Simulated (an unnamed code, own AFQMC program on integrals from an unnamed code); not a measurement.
# WNH2+ (quintet): AFQMC on the coupled-cluster ladder, def2-TZVP, part 2 of 2

unnamed code, Gaussian basis, and an in-house AFQMC program on its integrals; all values are calculated; def2-TZVP, frozen cores. Earlier steps stand in the parts before.

### 12 Phaseless AFQMC, CISD trial on UHF

It reads the integrals that the CCSD(T) run on this determinant wrote.

Run with:

```bash
$ afqmc ham --method phaseless --trial cisd --walkers 2100 --populations 20 --least-time 60 --time-step 0.005 --steps-per-block 50 --equilibration-blocks 40 --max-blocks 4000 --target-error 0.00021 --factor-cut 1e-05 --start spin_pure --seed 9624 --release-times 0.24,0.6,1.2,2,3,4.2 --release-step 0.04 --release-every 3 --taylor-order 6
```

What it wrote:

```text
orbitals 78  electrons 8 4  factors 618 of 673
reference energy -121.78454063 Eh
CCSD correlation -0.30513139 Eh in 13 cycles, weight of the determinant in the CISD state 0.8705
energy of the start -122.079825 Eh
 block  time / (1/Eh)  mean weight  energy / Eh
     1     0.250  0.9992  -122.084862
     2     0.500  1.0003  -122.091327
     3     0.750  1.0007  -122.095358
     4     1.000  0.9998  -122.097624
     5     1.250  0.9996  -122.100211
     6     1.500  1.0001  -122.101610
     7     1.750  0.9998  -122.100359
     8     2.000  0.9999  -122.103616
     9     2.250  0.9998  -122.103331
    10     2.500  0.9999  -122.102250
    11     2.750  0.9999  -122.105443
    16     4.000  1.0003  -122.103810
    21     5.250  0.9997  -122.102835
    26     6.500  1.0004  -122.103225
    31     7.750  1.0001  -122.102536
    36     9.000  1.0002  -122.103695
    41    10.250  1.0002  -122.103357
    46    11.500  1.0001  -122.104098
    51    12.750  1.0003  -122.106385
    56    14.000  1.0008  -122.103880
    61    15.250  1.0001  -122.102838
    66    16.500  1.0002  -122.102453
    71    17.750  0.9999  -122.102288
    76    19.000  0.9995  -122.103847
    81    20.250  0.9996  -122.104851
    86    21.500  0.9995  -122.103766
    91    22.750  1.0004  -122.103282
    96    24.000  1.0001  -122.105791
   101    25.250  0.9996  -122.103616
   106    26.500  0.9997  -122.103934
   111    27.750  1.0003  -122.102476
   116    29.000  0.9998  -122.103149
   121    30.250  1.0003  -122.103631
   126    31.500  0.9996  -122.103312
   131    32.750  0.9999  -122.104140
   136    34.000  1.0002  -122.103928
   141    35.250  1.0002  -122.106530
   146    36.500  1.0003  -122.102036
   151    37.750  0.9998  -122.102029
   156    39.000  1.0000  -122.104614
   161    40.250  0.9995  -122.103667
   166    41.500  1.0000  -122.104388
   171    42.750  1.0000  -122.103739
   176    44.000  1.0000  -122.103505
   181    45.250  0.9992  -122.104142
   186    46.500  1.0000  -122.101447
   191    47.750  1.0004  -122.104665
   196    49.000  1.0001  -122.104736
error from the spread of 20 populations
released: time / (1/Eh)  energy / Eh  error  mean overlap
  0.24  -122.103986  0.000175  0.9985
  0.60  -122.104259  0.000154  0.9923
  1.20  -122.103956  0.000630  0.9855
  2.00  -122.104536  0.000199  0.9786
  3.00  -122.104830  0.000286  0.9663
  4.20  -122.104235  0.000596  0.9576
energy -122.103607 +/- 0.000196 Eh
```

Energy -3322.6084 ± 0.0053 eV. Caveats: constraint bias not in the error.

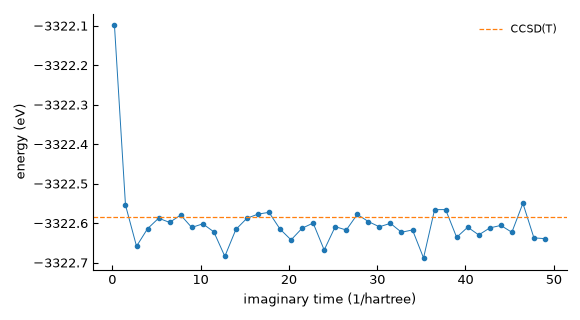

Block energies along the walk.

### 13 Phaseless AFQMC, single-determinant trial on UHF

It reads the integrals that the CCSD(T) run on this determinant wrote.

Run with:

```bash
$ afqmc ham --method phaseless --trial hf --walkers 2100 --populations 20 --least-time 40 --time-step 0.005 --steps-per-block 20 --equilibration-blocks 160 --max-blocks 4000 --target-error 0.0010500000000000002 --factor-cut 1e-05 --start spin_pure --seed 9786 --taylor-order 6
```

What it wrote:

```text
orbitals 78  electrons 8 4  factors 618 of 673
reference energy -121.78454063 Eh
CCSD correlation -0.30513139 Eh in 13 cycles, weight of the determinant in the CISD state 0.8705
energy of the start -121.789823 Eh
 block  time / (1/Eh)  mean weight  energy / Eh
     1     0.100  1.0019  -121.880845
     2     0.200  1.0027  -121.938976
     3     0.300  1.0019  -121.978735
     4     0.400  1.0020  -122.008384
     5     0.500  1.0017  -122.021803
     6     0.600  1.0019  -122.037469
     7     0.700  1.0009  -122.049029
     8     0.800  1.0011  -122.060509
     9     0.900  1.0010  -122.072475
    10     1.000  1.0005  -122.077362
    19     1.900  1.0000  -122.097412
    28     2.800  0.9999  -122.104714
    37     3.700  0.9998  -122.100333
    46     4.600  0.9997  -122.099874
    55     5.500  0.9993  -122.103992
    64     6.400  1.0004  -122.103118
    73     7.300  1.0001  -122.098573
    82     8.200  0.9997  -122.106100
    91     9.100  0.9998  -122.106404
   100    10.000  0.9996  -122.107069
   109    10.900  0.9995  -122.107657
   118    11.800  0.9998  -122.104143
   127    12.700  0.9999  -122.106870
   136    13.600  1.0004  -122.101257
   145    14.500  0.9992  -122.107735
   154    15.400  0.9999  -122.098538
   163    16.300  1.0006  -122.108140
   172    17.200  0.9990  -122.106719
   181    18.100  1.0012  -122.118587
   190    19.000  0.9995  -122.103582
   199    19.900  0.9998  -122.097007
   208    20.800  1.0002  -122.099021
   217    21.700  0.9999  -122.097535
   226    22.600  1.0002  -122.103087
   235    23.500  0.9996  -122.100276
   244    24.400  1.0005  -122.100142
   253    25.300  0.9996  -122.098945
   262    26.200  0.9997  -122.096641
   271    27.100  1.0002  -122.103750
   280    28.000  1.0000  -122.109115
   289    28.900  1.0002  -122.101820
   298    29.800  0.9988  -122.096175
   307    30.700  1.0003  -122.101311
   316    31.600  1.0002  -122.115321
   325    32.500  1.0006  -122.092141
   334    33.400  1.0001  -122.102936
   343    34.300  1.0002  -122.098164
   352    35.200  0.9997  -122.099730
   361    36.100  1.0009  -122.101009
   370    37.000  0.9993  -122.100342
error from the spread of 20 populations
energy -122.101971 +/- 0.001019 Eh
```

Energy -3322.5639 ± 0.0277 eV. Caveats: constraint bias not in the error.

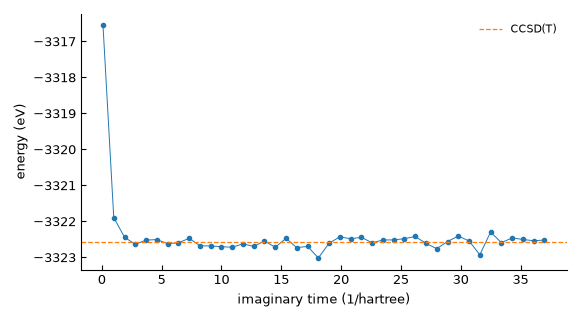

Block energies along the walk.

### 14 Free-projection AFQMC, CISD trial on UHF

It reads the integrals that the CCSD(T) run on this determinant wrote.

Run with:

```bash
$ afqmc ham --method free --trial cisd --walkers 2100 --time-step 0.03 --max-blocks 4000 --target-error 0.00042 --factor-cut 1e-05 --seed 318 --times 0,0.21,0.42,0.81,1.2,1.8,2.4,3 --taylor-order 8
```

What it wrote:

```text
orbitals 78  electrons 8 4  factors 618 of 673
reference energy -121.78454063 Eh
CCSD correlation -0.30513139 Eh in 13 cycles, weight of the determinant in the CISD state 0.8705
repeat  energy at the last time / Eh  error
    10  -122.103948  0.000503
    20  -122.103765  0.000322
    30  -122.103872  0.000252
time / (1/Eh)  energy / Eh  error  mean overlap
  0.00  -122.089684  0.000065  1.1491
  0.21  -122.097575  0.000107  1.1470
  0.42  -122.100343  0.000110  1.1476
  0.81  -122.102313  0.000114  1.1474
  1.20  -122.103125  0.000142  1.1504
  1.80  -122.103543  0.000188  1.1535
  2.40  -122.103882  0.000266  1.1569
  3.00  -122.103968  0.000263  1.1579
energy -122.103968 +/- 0.000263 Eh
```

Hardware: 1 × NVIDIA H100 80GB HBM3 with 2 threads of AMD EPYC 7R13 (Zen 3), shared host.

Energy -3322.6182 ± 0.0072 eV. Caveats: remainder of the start not in the error; start is not spin pure.

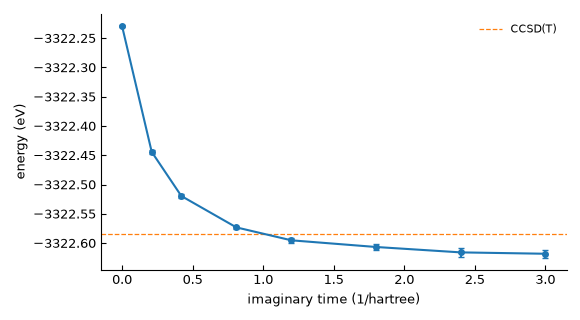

Energy against projection time, with error bars.

### 15 CCSD(T) on ROHF

in.yaml

```yaml
crystal:
  periodic: [false, false, false]
  atoms:
    - {symbol: W, position_ang: [0.000000, 0.000000, 0.154659]}
    - {symbol: N, position_ang: [0.000000, 0.000000, -1.702344]}
    - {symbol: H, position_ang: [0.000000, 0.842554, -2.276045]}
    - {symbol: H, position_ang: [0.000000, -0.842554, -2.276045]}
basis:
  gaussian: {orbitals: def2-TZVP}
total_charge: 1
magnetization: {spin_polarized: false, initial_magnetization: 4}
correlation: {method: ccsd_t, electrons: outside_noble_gas, hamiltonian_folder: ham}
```

Run with:

```bash
$ dft run in.yaml --threads 1 --pin off --events-out ev --progress --plain --max-ram 16896MiB --backend cuda --devices 0, --max-vram 18GiB
```

What it wrote, cut to the lines that bear on the results:

```text
Functional definition: HF
  name "HF"
  cite "Fock, Z. Phys. 61, 126 (1930) doi:10.1007/BF01340294"
  parent pbe
[...]
673 factors; integrals over basis functions are off by at most 1.6e-3 eV
[...]
mean field -3313.60342877 eV, -121.7726799664 hartree, gradient 2.3e-6 eV, S^2 6.000000; 9 other end points of the search recorded, 0 dependent functions left out
[...]
determinant -3313.60342877 eV, -121.7726799664 hartree, with singles and doubles -3322.16207133 eV, -122.0872042791 hartree
determinant -3312.47487097 eV, -121.7312062320 hartree, with singles and doubles -3320.72875051 eV, -122.0345307106 hartree
determinant -3312.25999299 eV, -121.7233096119 hartree, with singles and doubles -3320.52739866 eV, -122.0271311665 hartree
determinant -3312.23188408 eV, -121.7222766286 hartree, with singles and doubles -3320.49185114 eV, -122.0258248193 hartree
determinant -3311.19906523 eV, -121.6843212359 hartree, with singles and doubles -3319.49448089 eV, -121.9891721385 hartree
determinant -3310.59911224 eV, -121.6622733703 hartree, with singles and doubles -3319.00568561 eV, -121.9712092434 hartree
5 core orbitals not correlated: weight in the atoms' cores, before any rotation towards them, 0.993 or more for the frozen orbitals, at most 0.004 for the correlated occupied ones
reference -3313.60342877 eV, -121.7726799664 hartree; 8, 4 occupied and 70, 74 virtual orbitals, 673 factors
second order -8.08092606 eV of doubles, -0.03587753 eV of singles
cycle   1  -8.49130050 eV  change   -4.3e-1 eV  update   2.0e-2
[...]
cycle  10  -8.50988062 eV  change    5.2e-6 eV  update   1.1e-5
perturbative correction -0.38442303 eV, -0.0141272860 hartree
Total energy: -3322.49773243 eV, -122.0995395971 hartree
```

Wall time 13 s (1 × NVIDIA H100 80GB HBM3 with 1 thread of AMD EPYC 7R13 (Zen 3), shared host); peak host memory 1.7 GiB.

From the report: correlation -8.8943 eV; T1 0.039; largest double amplitude 0.05.

This run also writes the integrals to the folder ham.

### 16 CCSDT(Q) on ROHF

in.yaml, as its differences from that of step 15:

```diff
@@ -11,2 +11,2 @@
 magnetization: {spin_polarized: false, initial_magnetization: 4}
-correlation: {method: ccsd_t, electrons: outside_noble_gas, hamiltonian_folder: ham}
+correlation: {method: ccsdt_q, electrons: outside_noble_gas}
```

The command is unchanged.

What it wrote, cut to the lines that bear on the results:

```text
Functional definition: HF
  name "HF"
  cite "Fock, Z. Phys. 61, 126 (1930) doi:10.1007/BF01340294"
  parent pbe
[...]
1229 factors; integrals over basis functions are off by at most 1.6e-7 eV
[...]
mean field -3313.60344731 eV, -121.7726806477 hartree, gradient 2.6e-6 eV, S^2 6.000000; 9 other end points of the search recorded, 0 dependent functions left out
[...]
determinant -3313.60344731 eV, -121.7726806477 hartree, with singles and doubles -3322.16210186 eV, -122.0872054009 hartree
determinant -3312.47489135 eV, -121.7312069812 hartree, with singles and doubles -3320.72878176 eV, -122.0345318589 hartree
determinant -3312.26001279 eV, -121.7233103394 hartree, with singles and doubles -3320.52742934 eV, -122.0271322940 hartree
determinant -3312.23190392 eV, -121.7222773576 hartree, with singles and doubles -3320.49188137 eV, -122.0258259302 hartree
determinant -3311.19908394 eV, -121.6843219233 hartree, with singles and doubles -3319.49451176 eV, -121.9891732728 hartree
determinant -3310.59913080 eV, -121.6622740524 hartree, with singles and doubles -3319.00571493 eV, -121.9712103208 hartree
5 core orbitals not correlated: weight in the atoms' cores, before any rotation towards them, 0.993 or more for the frozen orbitals, at most 0.004 for the correlated occupied ones
reference -3313.60344731 eV, -121.7726806477 hartree; 8, 4 occupied and 70, 74 virtual orbitals, 1229 factors
second order -8.08094328 eV of doubles, -0.03587721 eV of singles
cycle   1  -8.10758641 eV  change    1.2e-2 eV  update   1.2e-1
[...]
cycle  22  -8.90809596 eV  change    4.0e-7 eV  update   1.0e-6
perturbative correction -0.01694845 eV, -0.0006228439 hartree
Total energy: -3322.52849172 eV, -122.1006699801 hartree
```

Run time: 41 s. Hardware: 1 × NVIDIA H100 80GB HBM3 with 1 thread of AMD EPYC 7R13 (Zen 3), shared host; peak host memory 1.7 GiB.

From the report: correlation -8.9250 eV; T1 0.040; largest double amplitude 0.07.

### 17 Phaseless AFQMC, CISD trial on ROHF

It reads the integrals that the CCSD(T) run on this determinant wrote.

Run with:

```bash
$ afqmc ham --method phaseless --trial cisd --walkers 2100 --populations 20 --least-time 60 --time-step 0.005 --steps-per-block 50 --equilibration-blocks 40 --max-blocks 4000 --target-error 0.00021 --factor-cut 1e-05 --start spin_pure --seed 9624 --release-times 0.24,0.6,1.2,2,3,4.2 --release-step 0.04 --release-every 3 --taylor-order 6
```

What it wrote:

```text
orbitals 78  electrons 8 4  factors 618 of 673
reference energy -121.77267997 Eh
CCSD correlation -0.31273236 Eh in 15 cycles, weight of the determinant in the CISD state 0.8618
energy of the start -122.085415 Eh
 block  time / (1/Eh)  mean weight  energy / Eh
     1     0.250  0.9990  -122.083581
     2     0.500  1.0004  -122.087795
     3     0.750  1.0003  -122.090879
     4     1.000  0.9998  -122.092317
     5     1.250  0.9997  -122.095086
     6     1.500  1.0003  -122.097245
     7     1.750  1.0002  -122.096372
     8     2.000  1.0000  -122.096911
     9     2.250  0.9997  -122.097340
    10     2.500  1.0002  -122.098090
    13     3.250  0.9996  -122.100330
    17     4.250  0.9999  -122.100308
    21     5.250  0.9999  -122.098248
    25     6.250  0.9994  -122.100378
    29     7.250  0.9996  -122.099935
    33     8.250  1.0001  -122.099694
    37     9.250  0.9992  -122.100229
    41    10.250  1.0003  -122.099927
    45    11.250  1.0002  -122.100819
    49    12.250  0.9999  -122.099517
    53    13.250  1.0000  -122.097281
    57    14.250  1.0010  -122.100499
    61    15.250  0.9996  -122.099058
    65    16.250  0.9997  -122.098094
    69    17.250  1.0004  -122.099522
    73    18.250  1.0000  -122.101377
    77    19.250  0.9996  -122.100087
    81    20.250  0.9993  -122.099667
    85    21.250  1.0004  -122.099934
    89    22.250  0.9999  -122.099343
    93    23.250  0.9995  -122.099466
    97    24.250  0.9999  -122.100216
   101    25.250  0.9997  -122.097972
   105    26.250  0.9998  -122.098800
   109    27.250  1.0003  -122.098253
   113    28.250  1.0001  -122.100074
   117    29.250  0.9996  -122.101907
   121    30.250  1.0005  -122.099630
   125    31.250  0.9998  -122.098478
   129    32.250  1.0003  -122.098580
   133    33.250  0.9995  -122.099367
   137    34.250  1.0004  -122.100451
   141    35.250  1.0003  -122.099067
   145    36.250  1.0000  -122.097569
   149    37.250  1.0002  -122.098513
   153    38.250  0.9996  -122.099762
   157    39.250  1.0002  -122.099100
   161    40.250  0.9999  -122.098461
   165    41.250  0.9999  -122.099811
   169    42.250  0.9995  -122.101044
   173    43.250  1.0001  -122.099634
   177    44.250  1.0001  -122.098260
error from the spread of 20 populations
released: time / (1/Eh)  energy / Eh  error  mean overlap
  0.24  -122.100089  0.000179  0.9981
  0.60  -122.100407  0.000192  0.9918
  1.20  -122.100495  0.000180  0.9858
  2.00  -122.100671  0.000214  0.9809
  3.00  -122.100584  0.000420  0.9712
  4.20  -122.101182  0.000429  0.9571
energy -122.099620 +/- 0.000194 Eh
```

Energy -3322.4999 ± 0.0053 eV. Caveats: constraint bias not in the error.

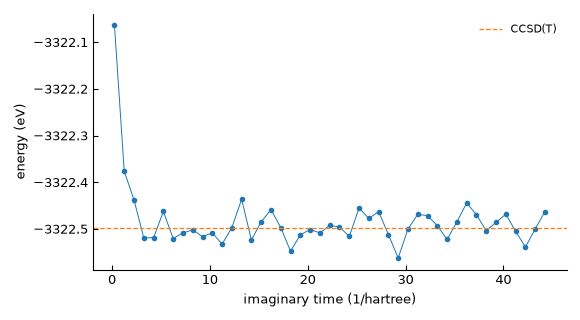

Block energies along the walk.

### 18 Phaseless AFQMC, single-determinant trial on ROHF

It reads the integrals that the CCSD(T) run on this determinant wrote.

Run with:

```bash
$ afqmc ham --method phaseless --trial hf --walkers 2100 --populations 20 --least-time 40 --time-step 0.005 --steps-per-block 20 --equilibration-blocks 160 --max-blocks 4000 --target-error 0.0010500000000000002 --factor-cut 1e-05 --start spin_pure --seed 9786 --taylor-order 6
```

What it wrote:

```text
orbitals 78  electrons 8 4  factors 618 of 673
reference energy -121.77267997 Eh
CCSD correlation -0.31273236 Eh in 15 cycles, weight of the determinant in the CISD state 0.8618
energy of the start -121.772678 Eh
 block  time / (1/Eh)  mean weight  energy / Eh
     1     0.100  1.0020  -121.863059
     2     0.200  1.0026  -121.923485
     3     0.300  1.0019  -121.961996
     4     0.400  1.0022  -121.992843
     5     0.500  1.0018  -122.012838
     6     0.600  1.0017  -122.024078
     7     0.700  1.0009  -122.038274
     8     0.800  1.0010  -122.052268
     9     0.900  1.0010  -122.056771
    10     1.000  1.0006  -122.065360
    15     1.500  0.9999  -122.080022
    22     2.200  0.9994  -122.090176
    29     2.900  0.9997  -122.090199
    36     3.600  1.0001  -122.097547
    43     4.300  1.0003  -122.098650
    50     5.000  1.0002  -122.101922
    57     5.700  1.0005  -122.110083
    64     6.400  1.0005  -122.093438
    71     7.100  1.0004  -122.109567
    78     7.800  1.0000  -122.103028
    85     8.500  0.9997  -122.097203
    92     9.200  1.0001  -122.104089
    99     9.900  1.0002  -122.099289
   106    10.600  1.0007  -122.107979
   113    11.300  1.0001  -122.098177
   120    12.000  0.9995  -122.098465
   127    12.700  1.0001  -122.096815
   134    13.400  1.0003  -122.099138
   141    14.100  0.9997  -122.100552
   148    14.800  0.9999  -122.104174
   155    15.500  0.9990  -122.101508
   162    16.200  0.9998  -122.102808
   169    16.900  1.0004  -122.096559
   176    17.600  0.9996  -122.112305
   183    18.300  0.9999  -122.107056
   190    19.000  0.9994  -122.110997
   197    19.700  0.9998  -122.102403
   204    20.400  1.0006  -122.103082
   211    21.100  0.9997  -122.095036
   218    21.800  1.0004  -122.099118
   225    22.500  0.9999  -122.102986
   232    23.200  0.9996  -122.100602
   239    23.900  0.9999  -122.096567
   246    24.600  1.0005  -122.104974
   253    25.300  1.0001  -122.109825
   260    26.000  0.9994  -122.102528
   267    26.700  1.0008  -122.091948
   274    27.400  1.0000  -122.105607
error from the spread of 20 populations
energy -122.102502 +/- 0.000958 Eh
```

Energy -3322.5784 ± 0.0261 eV. Caveats: constraint bias not in the error.

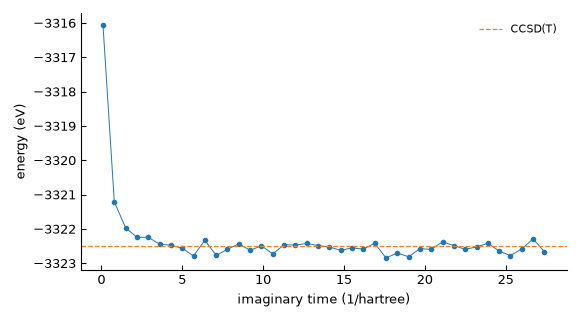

Block energies along the walk.

### 19 AFQMC on the ladder

On the UHF determinant, counted from CCSDT(Q) (a yardstick, not exact):

| level | energy (eV) | from CCSDT(Q) (kcal/mol) | statistical error (kcal/mol) |
| --- | --- | --- | --- |
| HF | -3313.9262 | +200.93 |  |
| MP2 | -3321.7671 | +20.11 |  |
| CCSD | -3322.2292 | +9.46 |  |
| CCSD(T) | -3322.5838 | +1.28 |  |
| CCSDT(Q) | -3322.6393 | 0.00 |  |
| Phaseless AFQMC, CISD trial, step 0.005, 2100 walkers | -3322.6084 | +0.71 | 0.12 |
| Phaseless AFQMC, single-determinant trial, step 0.005, 2100 walkers | -3322.5639 | +1.74 | 0.64 |
| Free-projection AFQMC, CISD trial, step 0.03, 2100 walkers | -3322.6182 | +0.49 | 0.16 |

On the ROHF determinant, counted from CCSDT(Q) (a yardstick, not exact):

| level | energy (eV) | from CCSDT(Q) (kcal/mol) | statistical error (kcal/mol) |
| --- | --- | --- | --- |
| HF | -3313.6034 | +205.82 |  |
| MP2 | -3321.7202 | +18.64 |  |
| CCSD | -3322.1133 | +9.57 |  |
| CCSD(T) | -3322.4977 | +0.71 |  |
| CCSDT(Q) | -3322.5285 | 0.00 |  |
| Phaseless AFQMC, CISD trial, step 0.005, 2100 walkers | -3322.4999 | +0.66 | 0.12 |
| Phaseless AFQMC, single-determinant trial, step 0.005, 2100 walkers | -3322.5784 | -1.15 | 0.60 |

The functionals' totals stand on their own zeros and serve differences with other points: PBE -3338.623 eV; r2SCAN -3339.789 eV; PBE0 -3337.506 eV; B3LYP -3339.954 eV; wB97M-V -3336.156 eV; B2PLYP -3332.677 eV.

### 20 Results

What follows sums up all 2 parts.

| quantity | value |
| --- | --- |
| CCSD(T) on UHF from CCSDT(Q) | +1.28 kcal/mol |
| Phaseless AFQMC, CISD trial on UHF from CCSDT(Q) | +0.71 ± 0.12 kcal/mol |
| Phaseless AFQMC, single-determinant trial on UHF from CCSDT(Q) | +1.74 ± 0.64 kcal/mol |
| Free-projection AFQMC, CISD trial on UHF from CCSDT(Q) | +0.49 ± 0.16 kcal/mol |
| CCSD(T) on ROHF from CCSDT(Q) | +0.71 kcal/mol |
| Phaseless AFQMC, CISD trial on ROHF from CCSDT(Q) | +0.66 ± 0.12 kcal/mol |
| Phaseless AFQMC, single-determinant trial on ROHF from CCSDT(Q) | -1.15 ± 0.60 kcal/mol |

In words: On UHF the phaseless walk with the CISD trial lies +0.71 kcal/mol from CCSDT(Q), 6 times its error bar. Free projection has no constraint; at the last time it gives +0.49 ± 0.16 kcal/mol, and from a start that isn't spin pure other spins can mix in. On ROHF the phaseless walk with the CISD trial lies +0.66 kcal/mol from CCSDT(Q), 5 times its error bar. Error bars are statistical and leave out the constraint, the time step and what remains of the start. W carries a core potential, and spin-orbit coupling is left out.
